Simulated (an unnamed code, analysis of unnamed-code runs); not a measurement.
# Preparing SrMgF4 (Cmc2_1) as a host crystal

Before any defect goes in: SrMgF4 (Cmc2_1) at rest, and how it screens a charge.

Main program and level: unnamed code; plane-wave PAW DFT, PBEsol; relaxation of the host's cell and atoms, in the first sound run; inputs show where later runs differ.

**1. Starting point**

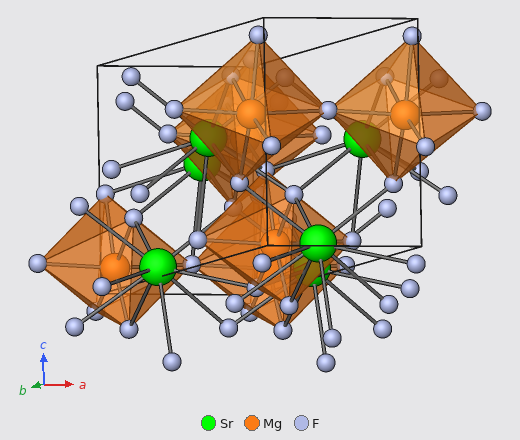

Start, viewed slightly off an axis; strontium green, magnesium orange, fluorine light blue. This picture shows the conventional cell, with its axes. Some periodic images of atoms are drawn too.

**2. Host cell relaxation**

Lattice and positions are set free, within the symmetry that the program keeps.

Contents of cell/input.yaml:

```yaml
crystal:
  lattice:
    - [1.996781, -7.302694, 0.0]
    - [1.996781, 7.302694, 0.0]
    - [0.0, 0.0, 5.68747]
  atoms:
    - { symbol: Sr, position: [0.342545, 0.657455, 0.044602] }
    - { symbol: Sr, position: [0.657455, 0.342545, 0.544602] }
    - { symbol: Mg, position: [0.915507, 0.084493, 0.59536] }
    - { symbol: Mg, position: [0.084493, 0.915507, 0.09536] }
    - { symbol: F, position: [0.838274, 0.161726, 0.310155] }
    - { symbol: F, position: [0.161726, 0.838274, 0.810155] }
    - { symbol: F, position: [0.03426, 0.96574, 0.430518] }
    - { symbol: F, position: [0.96574, 0.03426, 0.930518] }
    - { symbol: F, position: [0.798017, 0.201983, 0.789067] }
    - { symbol: F, position: [0.201983, 0.798017, 0.289067] }
    - { symbol: F, position: [0.416116, 0.583884, 0.613279] }
    - { symbol: F, position: [0.583884, 0.416116, 0.113279] }
basis:
  ecutwfc: 420
  xc_grid: 2
hamiltonian:
  xc: pbesol
kpoints:
  mp_grid: { grid: [7, 7, 5] }
scf:
  occupations: { method: fixed }
  max_iter: 100
relax:
  f_tol: 0.005
  max_steps: 60
  cell: {}
output:
  forces: true
  stress: true
checkpoint:
  write: "../cell.run"
  compress: false
  write_wavefunctions: false
  write_every: 100000
```

Run with:

```
> dft run input.yaml --threads 12 --pin off --max-ram 56524MiB --backend cuda --events-out ev --progress --plain --runs-dir out --max-vram 78GiB
```

Numbers of over 12 decimals in the logs are rounded to 6 here.

The log of the run:

```text
Engine: dft, aarch64-unknown-linux-gnu
[...]
Pseudopotential: Sr, paw, valence charge 10, recommended cutoff 420 eV (normal), Sr.paw
Pseudopotential: Mg, paw, valence charge 10, recommended cutoff 420 eV (normal), Mg.paw
Pseudopotential: F, paw, valence charge 7, recommended cutoff 420 eV (normal), F.paw
Functional definition: PBEsol
[...]
Crystal: 12 atoms, lattice volume = 165.868 Å³
Basis set: ecut = 420 eV, 3253 PW (Γ), exchange–correlation on 108×108×80 points (8 copies of the dense FFT grid, shifted against one another)
Bands: 60, of which v1, the nominal top of the filled ones, is band 48 counted from 1 (47 counted from 0)
[...]
Space group: Cmc21 (ITA 36), of the structure as read, at distance tolerance 5.5e-5 Å
[...]
Crystal: 12 atoms, lattice volume = 159.158 Å³
Basis set: ecut = 420 eV, 3145 PW (Γ), exchange–correlation on 108×108×80 points (8 copies of the dense FFT grid, shifted against one another)
[...]
automatic band count: iteration 1 solves 56 bands in place of 60: the levels show a gap, and the empty bands left out lie too high to hold charge; the band table lists the bands solved (type scf.n_ext [...]
[...]
SCF 8 converged in 6 iterations: F = -17234.349970 eV  dr2 = 2.55e-11
[...]
relax step   9: F+E_penalty+E_count = -17234.35243100 eV  Δ(F+E_penalty+E_count) = -2.461e-3 eV  max|allowed force component| = 2.755e-3 eV/Å  Δτ_max = 0.0023 Å  P = +0.013 GPa  Ω = 159.496 Å³  energy [...]
[...]
SCF converged after 6 iterations
[...]
--- Stress (GPa, compression-positive) ---
       -0.001270       0.000000       0.000000
        0.000000      -0.007106      -0.000000
        0.000000      -0.000000       0.000178
  P = ⅓ Tr σ = -0.0027 GPa (-0.027 kbar)
--- Band table (eV; the first three rows and the last of 48) ---
[...]
--- Relaxed structure (8 steps of the walk, 7 accepted, 2 SCFs on fresh bases) ---
[...]
```

It took 6.2 s on 1 × NVIDIA GB200 with 12 threads of Arm Neoverse V2, shared host; peak memory 1.1 GiB.

The steps of the relaxation:

```
step  energy less that of the first step (eV)  largest force component (eV/Å)  pressure (GPa)  volume (Å³)
   1                                   0.0000                          0.1400           -3.28       165.87
   3                                  -0.1013                          0.0582           -0.20       159.99
   5                                  -0.1033                          0.0435           -0.01       160.04
   7                                  -0.1036                          0.0020            0.01       160.03
   9                                  -0.0881                          0.0028            0.01       159.50
  10                                  -0.0862                          0.0028            0.00       159.50
```

The log counts 2 steps on a newly chosen plane-wave basis, not all of them marked here; energy and pressure can jump at such steps.

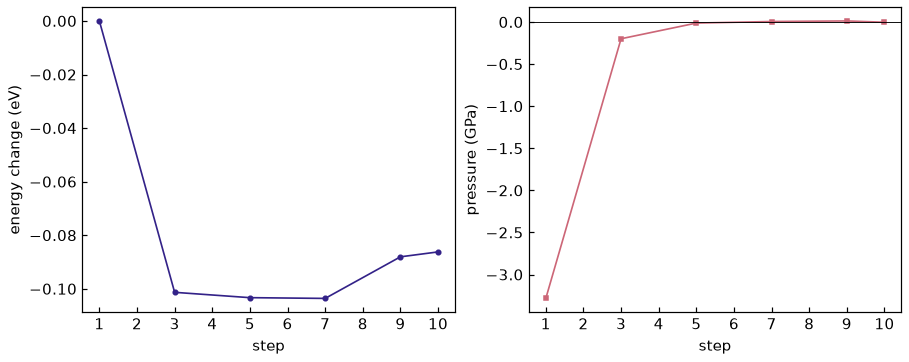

Energy and pressure along the relaxation.

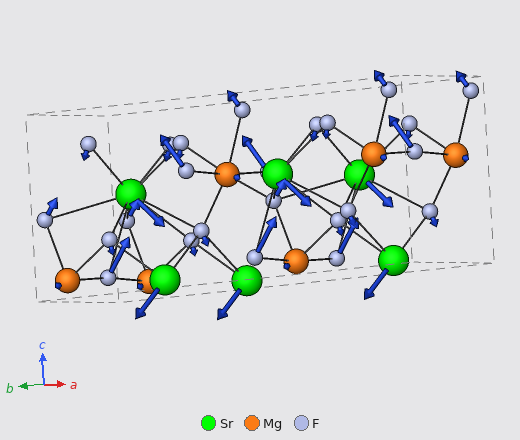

Displacements in the relaxation, exaggerated, measured against the changing cell; the longest in the cell stands for 0.05 Å. Some periodic images of atoms are drawn too.

```
conventional cell, symmetrised  before   after  change
                         a (Å)   3.994   3.930  -1.6 %
                         b (Å)  14.605  14.482  -0.8 %
                         c (Å)   5.687   5.605  -1.4 %
              volume (Å³/atom)   13.82   13.29  -3.8 %
```

The atoms that moved most (Å, as changes of fractional coordinates times the final cell):

```
atom     dx      dy      dz  length
 F12  0.000  -0.028   0.036   0.046
 F11  0.000   0.028   0.036   0.046
 Sr1  0.000   0.034  -0.030   0.045
 Sr2  0.000  -0.034  -0.030   0.045
  F7  0.000  -0.014   0.018   0.023
  F8  0.000   0.014   0.018   0.023
  F6  0.000   0.005  -0.011   0.012
  F5  0.000  -0.005  -0.011   0.012
```

Numbers from this step:

| Property | Result |
| --- | --- |
| pressure | -0.002733 GPa |

The relaxation ends with a largest force component of 0.0028 eV/Å and a pressure of 0.00 GPa.

**3. Dielectric tensors of the host**

The response to a uniform electric field gives the electronic dielectric tensor.

This step: plane-wave PAW DFPT, PBEsol; dielectric tensors, Born charges and zone-centre modes of the host (unnamed code).

Contents of eps/input.yaml:

```yaml
crystal:
  lattice:
    - [1.9647712072, -7.2409939701, 0.0]
    - [1.9647712072, 7.2409939701, 0.0]
    - [0.0, 0.0, 5.6054445531]
  atoms:
    - { symbol: Sr, position: [0.3402191375, 0.6597808625, 0.0392823079] }
    - { symbol: Sr, position: [0.6597808625, 0.3402191375, 0.5392823079] }
    - { symbol: Mg, position: [0.9160135903, 0.0839864097, 0.5949253748] }
    - { symbol: Mg, position: [0.0839864097, 0.9160135903, 0.0949253748] }
    - { symbol: F, position: [0.8386163867, 0.1613836133, 0.3081683211] }
    - { symbol: F, position: [0.1613836133, 0.8386163867, 0.8081683211] }
    - { symbol: F, position: [0.0352468827, 0.9647531173, 0.4336430175] }
    - { symbol: F, position: [0.9647531173, 0.0352468827, 0.9336430175] }
    - { symbol: F, position: [0.7978655077, 0.2021344923, 0.7872277711] }
    - { symbol: F, position: [0.2021344923, 0.7978655077, 0.2872277711] }
    - { symbol: F, position: [0.4141715549, 0.5858284451, 0.6197342076] }
    - { symbol: F, position: [0.5858284451, 0.4141715549, 0.1197342076] }
basis:
  ecutwfc: 420
hamiltonian:
  xc: pbesol
kpoints:
  mp_grid: { grid: [6, 6, 5] }
scf:
  occupations: { method: fixed }
  max_iter: 100
phonons:
  method: dfpt
  dielectric: true
  rigid_motions: translations
```

The log of the run:

```text
[...]
Crystal: 12 atoms, lattice volume = 159.496 Å³
Basis set: ecut = 420 eV, 3149 PW (Γ), exchange–correlation on 108×108×80 points (8 copies of the dense FFT grid, shifted against one another)
Bands: 60, of which v1, the nominal top of the filled ones, is band 48 counted from 1 (47 counted from 0)
[...]
k-points: 92 of 180 (irreducible under 1 space group operation, time reversal used)
[...]
SCF iter   1: F=—  HF=-17234.408576 eV  |F-HF|=—  |Δ(HF+E_count)|=         —  Δρ=1.41e-2  dr2=1.96e-1  ethr=1.77e-3  ⟨swp⟩=6.0  Hψ=22341  notcnv=0  defer=903
[...]
SCF iter   2: F=—  HF=-17234.350215 eV  |F-HF|=—  |Δ(HF+E_count)|=   5.84e-2  Δρ=2.30e-3  dr2=2.68e-3  ethr=2.04e-4  ⟨swp⟩=2.0  Hψ=9988  notcnv=0  defer=911
[...]
SCF iter   9: F=—  HF=-17234.350575 eV  |F-HF|=—  |Δ(HF+E_count)|=  2.58e-10  Δρ=6.88e-7  dr2=4.97e-10  ethr=1.57e-11  ⟨swp⟩=2.0  Hψ=8557  notcnv=0  defer=729
SCF iter  10: F=-17234.350575 eV  HF=-17234.350575 eV  |F-HF|=3.64e-11  |Δ(HF+E_count)|=  5.49e-10  Δρ=1.47e-7  dr2=3.10e-11  ethr=1.00e-12  ⟨swp⟩=17.2  Hψ=43636  notcnv=0
SCF 1 converged in 10 iterations: F = -17234.350575 eV  dr2 = 3.10e-11
[...]
SCF converged after 10 iterations
[...]
```

Wall time 20 s (1 × NVIDIA GB200 with 12 threads); peak memory 3.6 GiB.

Electronic dielectric tensor:

```
2.24 0.00 0.00
0.00 2.16 0.00
0.00 0.00 2.21
```

Static dielectric tensor:

```
 7.57  0.00  0.00
 0.00 17.43  0.00
 0.00  0.00  8.17
```

The principal values of the electronic dielectric tensor are 2.16, 2.21 and 2.24. The principal values of the static dielectric tensor are 7.57, 8.17 and 17.43.

**4. Primitive cell on a dense mesh**

A dense mesh gives the host's converged energy, against which the supercell's sampling is tested.

This step: plane-wave PAW DFT, PBEsol; single point of the host's primitive cell on a dense mesh (unnamed code).

dense/input.yaml, as its differences from eps/input.yaml of step 3:

```diff
@@ -20,2 +20,3 @@
   ecutwfc: 420
+  xc_grid: 2
 hamiltonian:
@@ -23,9 +24,5 @@
 kpoints:
-  mp_grid: { grid: [6, 6, 5] }
+  mp_grid: { grid: [7, 7, 5] }
 scf:
-  occupations: { method: fixed }
-  max_iter: 100
-phonons:
-  method: dfpt
-  dielectric: true
-  rigid_motions: translations
+  occupations: { method: fermi_dirac, width: 0.01 }
+  max_iter: 80
```

The log of the run:

```text
[...]
Crystal: 12 atoms, lattice volume = 159.496 Å³
Basis set: ecut = 420 eV, 3149 PW (Γ), exchange–correlation on 108×108×80 points (8 copies of the dense FFT grid, shifted against one another)
Bands: 60, of which v1, the nominal top of the filled ones, is band 48 counted from 1 (47 counted from 0)
[...]
k-points: 48 of 245 (time reversal used)
[...]
SCF iter   2: F=—  HF=-17234.350147 eV  |F-HF|=—  |Δ(HF+E_count)|=   5.04e-2  Δρ=1.79e-3  dr2=1.96e-3  ethr=1.83e-4  ⟨swp⟩=2.3  Hψ=5172  notcnv=0  defer=336
[...]
SCF iter   6: F=—  HF=-17234.350596 eV  |F-HF|=—  |Δ(HF+E_count)|=   1.16e-5  Δρ=2.28e-5  dr2=7.45e-7  ethr=1.19e-8  ⟨swp⟩=2.2  Hψ=4416  notcnv=0  defer=96
SCF iter   7: F=-17234.350597 eV  HF=-17234.350597 eV  |F-HF|=1.43e-8  |Δ(HF+E_count)|=   7.88e-7  Δρ=4.62e-6  dr2=3.26e-8  ethr=1.66e-10  ⟨swp⟩=3.0  Hψ=6853  notcnv=0
SCF 1 converged in 7 iterations: F = -17234.350597 eV  dr2 = 3.26e-8
[...]
SCF converged after 7 iterations
Free energy (F): -17234.350597 eV
[...]
Fermi energy:    6.386754 eV
[...]
```

Wall time 1.1 s (1 × NVIDIA GB200 with 12 threads); peak memory 1.1 GiB.

**5. Self-consistent run**

This step: plane-wave PAW DFT, PBEsol; single point of the defect-free supercell, a test of its k-points (unnamed code).

System of this step: SrMgF4 (Cmc2_1). The cell holds 216 atoms: 36 Sr, 36 Mg and 144 F. Its edges and angles: a = 11.789 Å, b = 16.816 Å, c = 15.006 Å, α = 90.0°, β = 105.2°, γ = 90.0°.

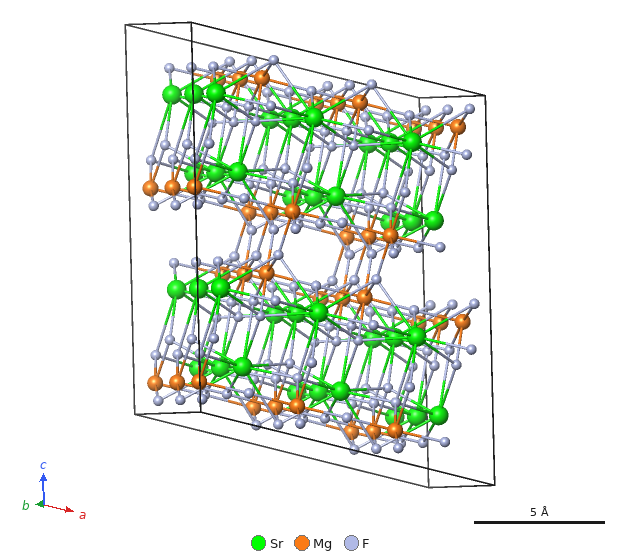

The cell of this step (strontium green, magnesium orange, fluorine light blue).

Contents of pristine.sampling/input.yaml:

```yaml
crystal:
  lattice:
    - [11.7886272435, 0.0, 0.0]
    - [0.0, 0.0, -16.8163336594]
    - [-3.9295424145, 14.4819879401, 0.0]
  atoms:
    - { symbol: Sr, position: [0.2199269542, 0.3202392307, 0.1597808625] }
    - { symbol: Sr, position: [0.1134063792, 0.153572564, 0.3402191375] }
    - { symbol: Mg, position: [0.0279954699, 0.1350248751, 0.0839864097] }
    - { symbol: Mg, position: [0.3053378634, 0.3016915417, 0.4160135903] }
    - { symbol: F, position: [0.0537945378, 0.2306105596, 0.1613836134] }
    - { symbol: F, position: [0.2795387956, 0.063943893, 0.3386163866] }
    - { symbol: F, position: [0.3215843724, 0.1887856608, 0.4647531172] }
    - { symbol: F, position: [0.0117489609, 0.0221189942, 0.0352468828] }
    - { symbol: F, position: [0.0673781641, 0.0709240763, 0.2021344924] }
    - { symbol: F, position: [0.2659551692, 0.237590743, 0.2978655077] }
    - { symbol: F, position: [0.1952761484, 0.1267552641, 0.0858284451] }
    - { symbol: F, position: [0.138057185, 0.2934219308, 0.4141715549] }
    - { symbol: Sr, position: [0.2199269542, 0.3202392307, 0.6597808625] }
    - { symbol: Sr, position: [0.1134063792, 0.153572564, 0.8402191375] }
    - { symbol: Mg, position: [0.0279954699, 0.1350248751, 0.5839864097] }
    - { symbol: Mg, position: [0.3053378634, 0.3016915417, 0.9160135903] }
    - { symbol: F, position: [0.0537945378, 0.2306105596, 0.6613836134] }
    - { symbol: F, position: [0.2795387956, 0.063943893, 0.8386163866] }
    - { symbol: F, position: [0.3215843724, 0.1887856608, 0.9647531172] }
    - { symbol: F, position: [0.0117489609, 0.0221189942, 0.5352468828] }
    - { symbol: F, position: [0.0673781641, 0.0709240763, 0.7021344924] }
    - { symbol: F, position: [0.2659551692, 0.237590743, 0.7978655077] }
    - { symbol: F, position: [0.1952761484, 0.1267552641, 0.5858284451] }
    - { symbol: F, position: [0.138057185, 0.2934219308, 0.9141715549] }
    - { symbol: Sr, position: [0.2199269542, 0.653572564, 0.1597808625] }
    - { symbol: Sr, position: [0.1134063792, 0.4869058974, 0.3402191375] }
    - { symbol: Mg, position: [0.0279954699, 0.4683582084, 0.0839864097] }
    - { symbol: Mg, position: [0.3053378634, 0.6350248751, 0.4160135903] }
    - { symbol: F, position: [0.0537945378, 0.563943893, 0.1613836134] }
    - { symbol: F, position: [0.2795387956, 0.3972772263, 0.3386163866] }
[... 180 atom lines left out ...]
    - { symbol: F, position: [0.9882510391, 0.8554523275, 0.9647531172] }
    - { symbol: F, position: [0.6784156276, 0.6887856608, 0.5352468828] }
    - { symbol: F, position: [0.7340448308, 0.737590743, 0.7021344924] }
    - { symbol: F, position: [0.9326218359, 0.9042574096, 0.7978655077] }
    - { symbol: F, position: [0.861942815, 0.7934219308, 0.5858284451] }
    - { symbol: F, position: [0.8047238516, 0.9600885975, 0.9141715549] }
basis:
  ecutwfc: 420
  xc_grid: 2
hamiltonian:
  xc: pbesol
kpoints:
  mp_grid: { grid: [1, 1, 1] }
scf:
  occupations: { method: fermi_dirac, width: 0.01 }
  max_iter: 80
```

The log of the run:

```text
[...]
Crystal: 216 atoms, lattice volume = 2870.931 Å³
Basis set: ecut = 420 eV, 56191 PW (Γ), exchange–correlation on 160×240×216 points (8 copies of the dense FFT grid, shifted against one another)
Bands: 1080, of which v1, the nominal top of the filled ones, is band 864 counted from 1 (863 counted from 0)
[...]
k-points: 1
[...]
SCF iter   2: F=—  HF=-310218.301752 eV  |F-HF|=—  |Δ(HF+E_count)|=   9.71e-1  Δρ=2.11e-3  dr2=4.03e-2  ethr=1.96e-4  ⟨swp⟩=3.0  Hψ=1872  notcnv=0  defer=212
[...]
SCF iter   6: F=—  HF=-310218.312848 eV  |F-HF|=—  |Δ(HF+E_count)|=   4.67e-3  Δρ=1.70e-5  dr2=6.74e-6  ethr=8.40e-9  ⟨swp⟩=2.0  Hψ=1552  notcnv=0  defer=133
SCF iter   7: F=-310218.312857 eV  HF=-310218.312857 eV  |F-HF|=2.32e-7  |Δ(HF+E_count)|=   8.57e-6  Δρ=4.18e-6  dr2=5.01e-7  ethr=5.79e-11  ⟨swp⟩=3.0  Hψ=2589  notcnv=0
SCF 1 converged in 7 iterations: F = -310218.312857 eV  dr2 = 5.01e-7
[...]
SCF converged after 7 iterations
Free energy (F): -310218.312857 eV
[...]
Fermi energy:    6.358138 eV
[...]
```

The job ended after 1.9 s (1 × NVIDIA GB200 with 12 threads; peak memory 1.4 GiB; 3.9 s of CPU time).

This step gave:

```
energy over dense mesh : -9.77e-6 eV/atom
```

**6. Defect free supercell relaxed from its symmetric sites**

This cell, the one that will hold the defects, is built from the relaxed host. Its coarser k-points can move the atoms a little, so it is relaxed from the symmetric sites, as the reference for the test of stability.

This step: plane-wave PAW DFT, PBEsol; relaxation of the defect-free supercell from its symmetric sites (unnamed code).

pristine.symmetric/input.yaml, as its differences from pristine.sampling/input.yaml of step 5:

```diff
@@ -53 +53,12 @@
   max_iter: 80
+output:
+  forces: true
+relax:
+  f_tol: 0.01
+  max_steps: 60
+  escape_saddle: false
+checkpoint:
+  write: "../pristine.symmetric.run"
+  compress: false
+  write_wavefunctions: false
+  write_every: 100000
```

The log of the run:

```text
[...]
Crystal: 216 atoms, lattice volume = 2870.931 Å³
Basis set: ecut = 420 eV, 56191 PW (Γ), exchange–correlation on 160×240×216 points (8 copies of the dense FFT grid, shifted against one another)
Bands: 1080, of which v1, the nominal top of the filled ones, is band 864 counted from 1 (863 counted from 0)
[...]
SCF 1 converged in 7 iterations: F = -310218.312857 eV  dr2 = 5.11e-7
[...]
relax step   1: F+E_penalty+E_count = -310218.31285736 eV  Δ(F+E_penalty+E_count) = +0.000e0 eV  max|allowed force component| = 2.803e-3 eV/Å  Δτ_max = 0.0000 Å  (7 SCF iters, dr2 threshold 2.50e-6 eV [...]
[...]
SCF iter   1: F=—  HF=-310218.312062 eV  |F-HF|=—  |Δ(HF+E_count)|=         —  Δρ=4.38e-6  dr2=5.12e-7  ethr=2.98e-11  ⟨swp⟩=1.0  Hψ=2683  notcnv=0  defer=212
[...]
SCF iter   2: F=—  HF=-310218.312857 eV  |F-HF|=—  |Δ(HF+E_count)|=   7.95e-4  Δρ=1.96e-6  dr2=1.73e-7  ethr=2.96e-11  ⟨swp⟩=2.0  Hψ=1732  notcnv=0  defer=212
[...]
SCF 2 converged in 3 iterations: F = -310218.312857 eV  dr2 = 5.81e-8
[...]
relax step   2: F+E_penalty+E_count = -310218.31285739 eV  Δ(F+E_penalty+E_count) = -2.357e-8 eV  max|allowed force component| = 2.792e-3 eV/Å  Δτ_max = 0.0000 Å  (3 SCF iters, accepted)
SCF converged after 3 iterations
[...]
```

The job ended after 2.6 s (1 × NVIDIA GB200 with 12 threads; peak memory 1.5 GiB).

Hardly anything moved in the relaxation; the energy changed by under 0.2 meV an atom.

(Continued in part 2 of 2.)

[Logs are printed without paths, hosts, clocks, repeated set-up lines and the standing remarks that a program may print on its own settings, such as how far it seeks lower states.]

[Hosts, paths, dates, database ids (printed as entryN), source tags and the programs' standing remarks are cut or masked in the printed files.]

[Runs of the host that timed out are not shown.]

[For some hosts the program warned that the k-mesh of the response run may be too coarse for force constants and the static dielectric constant; such warnings are not always shown.]
